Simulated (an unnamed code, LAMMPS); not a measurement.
**Charge trapping in glassy 40SiO2-28Al2O3-16Li2O-16SrO (mol %) (85 atoms)**

Aim: add and remove one electron in glassy 40SiO2-28Al2O3-16Li2O-16SrO (mol %) (85 atoms), with atoms held and relaxed, and read trapping energy and localisation.

Program: the unnamed code. Level of theory: Kohn-Sham DFT, PBE, PAW (set soft_2), plane waves. Results are calculated unless marked as measured.

### Step 1. The starting structure

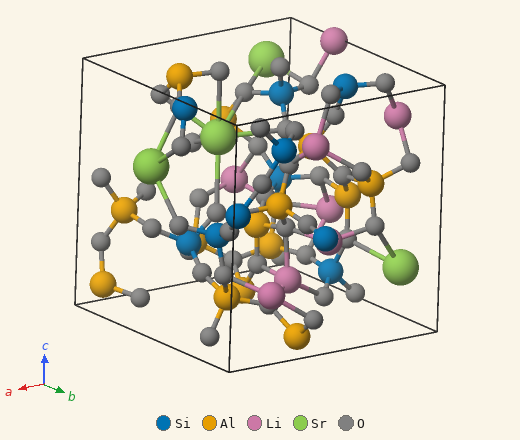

The cell as given, from a free direction (silicon blue, aluminium orange, lithium pink, strontium green, oxygen grey).

The cell holds 85 atoms: 10 Si, 14 Al, 8 Li, 4 Sr and 49 O. Its edges and angles: a = 10.327 Å, b = 10.327 Å, c = 10.327 Å, α = 90.0°, β = 90.0°, γ = 90.0°. 85 atoms (10 Si, 14 Al, 8 Li, 4 Sr, 49 O) placed at random at 2.79 g/cm³, melted at 4000 K for 10 ps at fixed volume with the Morse and Coulomb pair potential with partial charges (Pedone, Malavasi, Menziani, Cormack and Segre, J. Phys. Chem. B 110, 11780 (2006)). Quenched from 4000 K to 300 K at 6 K/ps and fixed volume, held 5 ps, then minimised at fixed cell.

Limits known from the start: The quench rate of 6 K/ps is orders of magnitude faster than experiment, which tends to freeze in extra defects. The starting topology of bonds comes from the classical model, and needn't be the one that DFT or experiment would give. The Brillouin zone is sampled at Γ only, in a cell whose shortest periodic width is 10 Å.

### Step 2. Single point at the start

A single point comes first, to see the forces before anything moves.

Contents of input.yaml:

```yaml
crystal:
  lattice:
    - [10.3272, 0.0, 0.0]
    - [0.0, 10.3272, 0.0]
    - [0.0, 0.0, 10.3272]
  atoms:
    - { symbol: Si, position: [0.70736, 0.32857, 0.29268] }
    - { symbol: Si, position: [0.90665, 0.5392, 0.92761] }
    - { symbol: Si, position: [0.26176, 0.30095, 0.81847] }
    - { symbol: Si, position: [0.15031, 0.505, 0.13473] }
    - { symbol: Si, position: [0.26665, 0.71498, 0.96072] }
    - { symbol: Si, position: [0.22297, 0.25417, 0.45618] }
    - { symbol: Si, position: [0.75692, 0.9853, 0.85426] }
    - { symbol: Si, position: [0.83062, 0.67546, 0.43824] }
    - { symbol: Si, position: [0.92132, 0.92191, 0.59856] }
    - { symbol: Si, position: [0.54779, 0.99168, 0.46458] }
    - { symbol: Al, position: [0.3095, 0.56739, 0.68503] }
    - { symbol: Al, position: [0.19667, 0.80628, 0.58042] }
    - { symbol: Al, position: [0.84344, 0.08849, 0.38228] }
    - { symbol: Al, position: [0.46092, 0.43346, 0.35522] }
    - { symbol: Al, position: [0.73826, 0.2764, 0.95846] }
    - { symbol: Al, position: [0.50815, 0.0993, 0.20357] }
    - { symbol: Al, position: [0.55424, 0.8374, 0.02802] }
    - { symbol: Al, position: [0.73316, 0.61796, 0.15652] }
    - { symbol: Al, position: [0.92625, 0.07817, 0.09257] }
    - { symbol: Al, position: [0.44186, 0.32805, 0.05709] }
    - { symbol: Al, position: [0.10694, 0.54116, 0.44675] }
    - { symbol: Al, position: [0.53603, 0.67234, 0.5089] }
    - { symbol: Al, position: [0.35467, 0.05802, 0.66259] }
    - { symbol: Al, position: [0.21012, 0.19458, 0.16322] }
    - { symbol: Li, position: [0.04078, 0.75666, 0.81649] }
    - { symbol: Li, position: [0.01765, 0.30399, 0.99115] }
    - { symbol: Li, position: [0.36535, 0.77183, 0.3633] }
    - { symbol: Li, position: [0.43698, 0.6116, 0.1766] }
    - { symbol: Li, position: [0.72814, 0.89577, 0.23751] }
    - { symbol: Li, position: [0.45862, 0.79276, 0.76883] }
    - { symbol: Li, position: [0.2603, 0.01557, 0.39133] }
    - { symbol: Li, position: [0.01478, 0.30739, 0.31064] }
    - { symbol: Sr, position: [0.561, 0.3025, 0.69091] }
    - { symbol: Sr, position: [0.94375, 0.38454, 0.65702] }
    - { symbol: Sr, position: [0.12384, 0.016, 0.85625] }
    - { symbol: Sr, position: [0.04632, 0.81482, 0.21831] }
    - { symbol: O, position: [0.6962, 0.63672, 0.49571] }
    - { symbol: O, position: [0.19936, 0.62794, 0.5645] }
    - { symbol: O, position: [0.4445, 0.59782, 0.38618] }
    - { symbol: O, position: [0.50882, 0.06703, 0.59579] }
    - { symbol: O, position: [0.31142, 0.89682, 0.67126] }
    - { symbol: O, position: [0.03056, 0.50885, 0.02853] }
    - { symbol: O, position: [0.72498, 0.13976, 0.84595] }
    - { symbol: O, position: [0.09505, 0.10733, 0.07895] }
    - { symbol: O, position: [0.15838, 0.3548, 0.16099] }
    - { symbol: O, position: [0.87208, 0.9808, 0.96416] }
    - { symbol: O, position: [0.17709, 0.17344, 0.32862] }
    - { symbol: O, position: [0.33354, 0.15983, 0.79573] }
    - { symbol: O, position: [0.12176, 0.56575, 0.27847] }
    - { symbol: O, position: [0.5222, 0.83946, 0.47685] }
    - { symbol: O, position: [0.46107, 0.62765, 0.65044] }
    - { symbol: O, position: [0.83083, 0.40509, 0.88875] }
    - { symbol: O, position: [0.62258, 0.22011, 0.21957] }
    - { symbol: O, position: [0.3974, 0.79685, 0.97207] }
    - { symbol: O, position: [0.69021, 0.02335, 0.41736] }
    - { symbol: O, position: [0.0573, 0.87068, 0.65852] }
    - { symbol: O, position: [0.81863, 0.62841, 0.01339] }
    - { symbol: O, position: [0.11494, 0.36798, 0.47773] }
    - { symbol: O, position: [0.1419, 0.80419, 0.97805] }
    - { symbol: O, position: [0.89284, 0.01091, 0.24115] }
    - { symbol: O, position: [0.63939, 0.89326, 0.89007] }
    - { symbol: O, position: [0.24821, 0.14293, 0.55998] }
    - { symbol: O, position: [0.94287, 0.57356, 0.46897] }
    - { symbol: O, position: [0.57435, 0.96633, 0.13371] }
    - { symbol: O, position: [0.61092, 0.37201, 0.41161] }
    - { symbol: O, position: [0.57914, 0.32176, 0.96518] }
    - { symbol: O, position: [0.19932, 0.84368, 0.41898] }
    - { symbol: O, position: [0.81666, 0.70341, 0.28312] }
    - { symbol: O, position: [0.8249, 0.94274, 0.7185] }
    - { symbol: O, position: [0.44895, 0.04399, 0.3542] }
    - { symbol: O, position: [0.26134, 0.64624, 0.82403] }
    - { symbol: O, position: [0.85512, 0.22428, 0.06657] }
    - { symbol: O, position: [0.30731, 0.40034, 0.70665] }
    - { symbol: O, position: [0.37486, 0.17436, 0.12685] }
    - { symbol: O, position: [0.3148, 0.3571, 0.94934] }
    - { symbol: O, position: [0.7361, 0.45724, 0.21269] }
    - { symbol: O, position: [0.87767, 0.81204, 0.49959] }
    - { symbol: O, position: [0.59411, 0.70388, 0.12586] }
    - { symbol: O, position: [0.93411, 0.05444, 0.52019] }
    - { symbol: O, position: [0.44506, 0.42385, 0.19011] }
    - { symbol: O, position: [0.25649, 0.60745, 0.07791] }
    - { symbol: O, position: [0.34904, 0.3347, 0.42521] }
    - { symbol: O, position: [0.83384, 0.2569, 0.35357] }
    - { symbol: O, position: [0.95915, 0.59375, 0.79736] }
    - { symbol: O, position: [0.11062, 0.27568, 0.82052] }
kpoints:
  mp_grid: { grid: [1, 1, 1] }
hamiltonian:
  xc: pbe
scf:
  occupations: { method: fixed }
output:
  forces: true
```

Launch:

```
$ dft run input.yaml --threads 4 --pin off --max-ram 8192MiB --backend cpu --events-out ev --progress --plain --runs-dir out
```

Numbers of over 12 decimals in the logs are rounded to 6 here.

The log of the run:

```text
Engine: dft, aarch64-unknown-linux-gnu
Pseudopotentials: kind: paw
Pseudopotential: Si, paw, valence charge 4, recommended cutoff 420 eV (normal), Si.paw
Pseudopotential: Al, paw, valence charge 3, recommended cutoff 420 eV (normal), Al.paw
Pseudopotential: Li, paw, valence charge 3, recommended cutoff 420 eV (normal), Li.paw
Pseudopotential: Sr, paw, valence charge 10, recommended cutoff 420 eV (normal), Sr.paw
Pseudopotential: O, paw, valence charge 6, recommended cutoff 420 eV (normal), O.paw
[... 5 lines on functional and potentials left out ...]
Crystal: 85 atoms, lattice volume = 1101.407 Å³
Basis set: ecut = 420 eV, 21559 PW (Γ), exchange–correlation on 144×144×144 points (8 copies of the dense FFT grid, shifted against one another)
Bands: 305, of which v1, the nominal top of the filled ones, is band 220 counted from 1 (219 counted from 0)
Symmetry: 1 space group operations
Space group: P1 (ITA 1), of the structure as read, at distance tolerance 1.0e-4 Å
k-points: 1
[... 11 lines on functional and potentials left out ...]
Initial density: superposition of atomic densities (neutral atoms: chi_scale 0, normalization atom), corrected by the library's trained network
Initial wavefunctions: pseudopotential atomic-orbital guess
Functional: x = pbe(κ = 0.804, μ = 0.219515), c = pbe(β = 0.066725)
SCF iter   1: F=—  HF=-57612.134461 eV  |F-HF|=—  |Δ(HF+E_count)|=         —  Δρ=1.85e-3  dr2=5.97e-2  ethr=1.77e-3  ⟨swp⟩=6.0  Hψ=1060  notcnv=0  defer=83
preconditioner: auto → Resta (q_TF=auto, 2.341 Å⁻¹)  ε∞=3.1  [insulator: Δε(μ)=3.162 eV  Ē_g=15.682 eV  n_scr=250 (ndim 8)  ℏωp=22.8 eV  f_vac=0.101  ε∞_Penn≈3.1]
SCF iter   2: F=—  HF=-57612.145958 eV  |F-HF|=—  |Δ(HF+E_count)|=   1.15e-2  Δρ=9.99e-4  dr2=1.43e-2  ethr=1.36e-5  ⟨swp⟩=3.0  Hψ=463  notcnv=0  defer=83
SCF iter   3: F=—  HF=-57612.148273 eV  |F-HF|=—  |Δ(HF+E_count)|=   2.31e-3  Δρ=4.63e-4  dr2=4.05e-3  ethr=3.25e-6  ⟨swp⟩=3.0  Hψ=382  notcnv=0  defer=64
automatic band count: iteration 3 solves 286 bands in place of 305: the levels show a gap, and the empty bands left out lie too high to hold charge; the band table lists the bands solved (type scf.n_extra_bands for more)
SCF iter   4: F=—  HF=-57612.148289 eV  |F-HF|=—  |Δ(HF+E_count)|=   1.56e-5  Δρ=1.49e-4  dr2=2.89e-4  ethr=9.20e-7  ⟨swp⟩=3.0  Hψ=388  notcnv=0  defer=64
SCF iter   5: F=—  HF=-57612.148291 eV  |F-HF|=—  |Δ(HF+E_count)|=   2.34e-6  Δρ=9.07e-5  dr2=8.43e-5  ethr=6.57e-8  ⟨swp⟩=2.0  Hψ=392  notcnv=0  defer=64
SCF iter   6: F=—  HF=-57612.149028 eV  |F-HF|=—  |Δ(HF+E_count)|=   7.37e-4  Δρ=3.25e-5  dr2=1.09e-5  ethr=1.92e-8  ⟨swp⟩=2.0  Hψ=501  notcnv=0  defer=64
SCF iter   7: F=—  HF=-57612.149030 eV  |F-HF|=—  |Δ(HF+E_count)|=   2.86e-6  Δρ=1.05e-5  dr2=1.53e-6  ethr=2.47e-9  ⟨swp⟩=2.0  Hψ=381  notcnv=0  defer=64
SCF iter   8: F=—  HF=-57612.149032 eV  |F-HF|=—  |Δ(HF+E_count)|=   1.61e-6  Δρ=9.01e-6  dr2=7.21e-7  ethr=3.47e-10  ⟨swp⟩=2.0  Hψ=432  notcnv=0  defer=64
SCF iter   9: F=-57612.149032 eV  HF=-57612.149032 eV  |F-HF|=3.87e-8  |Δ(HF+E_count)|=   1.71e-8  Δρ=1.61e-6  dr2=3.62e-8  ethr=2.27e-11  ⟨swp⟩=3.0  Hψ=989  notcnv=0
SCF 1 converged in 9 iterations: F = -57612.149032 eV  dr2 = 3.62e-8
  greatest PAW one-centre occupation: 1.000 electrons in one spin orbital (limit 2), on the Li atom at site 30 (counted from 0), in its partial waves of l = 0
SCF converged after 9 iterations
Free energy (F): -57612.149032 eV
Harris-Foulkes:  -57612.149032 eV  (|F-HF|=3.87e-8)
Internal energy: -57612.149032 eV  (E = F + TS)
E sigma→0 (E₀):  -57612.149032 eV
Fermi energy:    4.140801 eV
--- Per-component energies (eV) ---
  E_band       = -2273.088493
  E_kinetic    = 10719.971204
  E_local      = -28062.585691  (includes V_loc(G=0)·N_el)
  E_nonlocal   = 3286.127014
  E_hartree    = 10124.420020
  E_xc         = -5563.507359
  E_vxc        = -6323.387269  (∫ρ·V_xc dr)
  E_paw        = -30409.969955  (= ΣΔE_a)
  E_vpaw       = -2142.174520  (= ΣTr[D̂ρ^β])
  E_aug_tail   = 0.124746  (compensation charges beyond the density's cutoff)
  E_ewald      = -17706.729011
  E_smearing   = -0.000000  (= −TS)
  E_closure    = 0.000000  (closes the sum)
  Σ components = -57612.149032   (vs F -57612.149032, Δ=0.00e0)
--- Forces (eV/Å), atoms counted from 1 ---
  atom   1  Si    -1.52498646     0.09113110     0.11136261
  atom   2  Si     0.19943418    -0.40799962     0.99145565
  atom   3  Si     0.01317695    -0.08674261    -0.11912496
  atom   4  Si    -1.21983036     0.54706635    -0.64793858
  atom   5  Si    -0.36949023    -0.19295847     0.06687085
  atom   6  Si     1.36654522     0.37538521    -0.28017834
  atom   7  Si     0.82502958     1.15018228     0.63245171
  atom   8  Si    -0.41311745     0.55851613    -0.27016738
  atom   9  Si    -0.39153829    -0.02905097    -0.12635836
  atom  10  Si    -0.25215667     0.05100789    -0.73322203
  atom  11  Al     0.18787954    -0.39333018     0.29719998
  atom  12  Al     0.11918529     0.50344573    -0.45726813
  atom  13  Al    -1.05185388     0.06231124     0.29129536
  atom  14  Al     0.44751770    -0.57565933    -0.40630919
[...]
atom  84  O      0.84403655     0.58849355    -2.14408034
  atom  85  O     -2.33859187    -0.49817150    -0.23120777
  max |Σ_I F_I| component: 2.42e-4 eV/Å
```

It took 15 s on 4 threads of Arm Neoverse N1, shared host; peak memory 1.2 GiB; 56 s of CPU time.

The r.m.s. force at the start is 0.70 eV/Å.

### Step 3. Relaxation

The atoms are relaxed in the fixed cell, aiming at the force tolerance of the input.

Contents of input.yaml:

```yaml
crystal:
  lattice:
    - [10.3272, 0.0, 0.0]
    - [0.0, 10.3272, 0.0]
    - [0.0, 0.0, 10.3272]
  atoms:
    [... the 85 atom lines of step 2 ...]
kpoints:
  mp_grid: { grid: [1, 1, 1] }
hamiltonian:
  xc: pbe
scf:
  occupations: { method: fixed }
output:
  forces: true
relax:
  f_tol: 0.05
  max_steps: 120
```

The log of the run:

```text
[...]
Crystal: 85 atoms, lattice volume = 1101.407 Å³
Basis set: ecut = 420 eV, 21559 PW (Γ), exchange–correlation on 144×144×144 points (8 copies of the dense FFT grid, shifted against one another)
Bands: 305, of which v1, the nominal top of the filled ones, is band 220 counted from 1 (219 counted from 0)
Symmetry: 1 space group operations
[...]
k-points: 1
[...]
SCF iter   1: F=—  HF=-57612.134461 eV  |F-HF|=—  |Δ(HF+E_count)|=         —  Δρ=1.85e-3  dr2=5.97e-2  ethr=1.77e-3  ⟨swp⟩=6.0  Hψ=1060  notcnv=0  defer=83
[...]
SCF iter   6: F=-57612.149027 eV  HF=-57612.149028 eV  |F-HF|=4.72e-7  |Δ(HF+E_count)|=   1.00e-5  Δρ=3.17e-5  dr2=1.06e-5  ethr=1.42e-8  ⟨swp⟩=4.0  Hψ=885  notcnv=0
SCF 1 converged in 6 iterations: F = -57612.149027 eV  dr2 = 1.06e-5
[...]
relax step   1: F+E_penalty+E_count = -57612.14902717 eV  Δ(F+E_penalty+E_count) = +0.000e0 eV  max|allowed force component| = 2.338e0 eV/Å  Δτ_max = 0.0000 Å  (6 SCF iters, dr2 threshold 6.25e-5 eV, accepted)
[... from here on, the SCF cycles and remarks between the steps are left out ...]
relax step   2: F+E_penalty+E_count = -57614.01501395 eV  Δ(F+E_penalty+E_count) = -1.866e0 eV  max|allowed force component| = 1.132e0 eV/Å  Δτ_max = 0.1949 Å  (6 SCF iters, dr2 threshold 1.00e-4 eV, accepted)
relax step   3: F+E_penalty+E_count = -57615.01879959 eV  Δ(F+E_penalty+E_count) = -1.004e0 eV  max|allowed force component| = 8.642e-1 eV/Å  Δτ_max = 0.1305 Å  (6 SCF iters, dr2 threshold 8.00e-5 eV, accepted)
relax step   4: F+E_penalty+E_count = -57615.28324532 eV  Δ(F+E_penalty+E_count) = -2.644e-1 eV  max|allowed force component| = 3.469e-1 eV/Å  Δτ_max = 0.2000 Å  (6 SCF iters, dr2 threshold 1.00e-4 eV, accepted)
relax step   5: F+E_penalty+E_count = -57615.38409719 eV  Δ(F+E_penalty+E_count) = -1.009e-1 eV  max|allowed force component| = 3.751e-1 eV/Å  Δτ_max = 0.1258 Å  (6 SCF iters, dr2 threshold 1.94e-5 eV, accepted)
relax step   6: F+E_penalty+E_count = -57615.29729780 eV  Δ(F+E_penalty+E_count) = +8.680e-2 eV  max|allowed force component| = 4.830e-1 eV/Å  Δτ_max = 0.2000 Å  (7 SCF iters, dr2 threshold 2.27e-5 eV, rejected (line search))
relax step   7: F+E_penalty+E_count = -57615.45056324 eV  Δ(F+E_penalty+E_count) = -6.647e-2 eV  max|allowed force component| = 1.247e-1 eV/Å  Δτ_max = 0.0813 Å  (10 SCF iters, accepted)
relax step   8: F+E_penalty+E_count = -57615.45794667 eV  Δ(F+E_penalty+E_count) = -7.383e-3 eV  max|allowed force component| = 1.041e-1 eV/Å  Δτ_max = 0.1000 Å  (9 SCF iters, accepted)
relax step   9: F+E_penalty+E_count = -57615.47035370 eV  Δ(F+E_penalty+E_count) = -1.241e-2 eV  max|allowed force component| = 7.214e-2 eV/Å  Δτ_max = 0.0402 Å  (8 SCF iters, accepted)
relax step  10: F+E_penalty+E_count = -57615.46682865 eV  Δ(F+E_penalty+E_count) = +3.525e-3 eV  max|allowed force component| = 1.762e-1 eV/Å  Δτ_max = 0.0874 Å  (9 SCF iters, rejected (line search))
relax step  11: F+E_penalty+E_count = -57615.47497109 eV  Δ(F+E_penalty+E_count) = -4.617e-3 eV  max|allowed force component| = 6.513e-2 eV/Å  Δτ_max = 0.0429 Å  (8 SCF iters, accepted)
relax step  12: F+E_penalty+E_count = -57615.47620662 eV  Δ(F+E_penalty+E_count) = -1.236e-3 eV  max|allowed force component| = 2.954e-2 eV/Å  Δτ_max = 0.0235 Å  (7 SCF iters, accepted)
SCF converged after 7 iterations
Free energy (F): -57615.476207 eV
[...]
Internal energy: -57615.476207 eV  (E = F + TS)
E sigma→0 (E₀):  -57615.476207 eV
Fermi energy:    3.738545 eV
[...]
--- Forces (eV/Å), atoms counted from 1 ---
  atom   1  Si    -0.00732944    -0.00176827    -0.00742629
  atom   2  Si    -0.00725882     0.00491843    -0.02954157
  atom   3  Si     0.00399689    -0.00833408    -0.01938762
  atom   4  Si    -0.02469436    -0.00904138     0.00558524
  atom   5  Si    -0.00738441    -0.00989417     0.02128650
  atom   6  Si    -0.00516888     0.00553147     0.01105922
  atom   7  Si    -0.00930935    -0.00341143    -0.00661225
  atom   8  Si    -0.00342674     0.00174705    -0.00164090
  atom   9  Si     0.00490403     0.00447470    -0.00060624
  atom  10  Si    -0.01062720    -0.00904324    -0.01250143
  atom  11  Al    -0.00244803    -0.01597049    -0.00924010
  atom  12  Al    -0.00211375    -0.00567829    -0.00159356
  atom  13  Al    -0.01324300     0.00166066    -0.00190204
  atom  14  Al    -0.00973374     0.00177175    -0.00329053
[...]
atom  84  O      0.01074633     0.01237146     0.00153890
  atom  85  O      0.00178000    -0.00271429    -0.00162482
  max |Σ_I F_I| component: 4.99e-5 eV/Å
--- Relaxed structure (12 steps of the walk, 10 accepted, 0 SCFs on fresh bases) ---
  F+E_penalty+E_count = -57615.47620662 eV   max|allowed force component| = 2.954e-2 eV/Å
  atoms:
    - { symbol: Si, position: [0.705665, 0.325021, 0.297866] }
    - { symbol: Si, position: [0.902921, 0.542359, 0.921006] }
    - { symbol: Si, position: [0.255816, 0.298683, 0.823329] }
    - { symbol: Si, position: [0.144775, 0.511305, 0.129385] }
[...]
- { symbol: O, position: [0.101044, 0.271127, 0.816182] }
```

Wall time 2.4 min (4 threads); peak memory 1.2 GiB; 9.1 min of CPU time.

The relaxation converged after 12 steps, 3.33 eV below its start, with a largest force component of 0.030 eV/Å.

[end of part 1 of 4]

[Logs are printed without paths, hosts, clocks, repeated set-up lines and the standing remarks that a program may print on its own settings, such as how far it seeks lower states.]

[Hosts, paths, dates, database ids (printed as entryN), source tags and the programs' standing remarks are cut or masked in the printed files.]
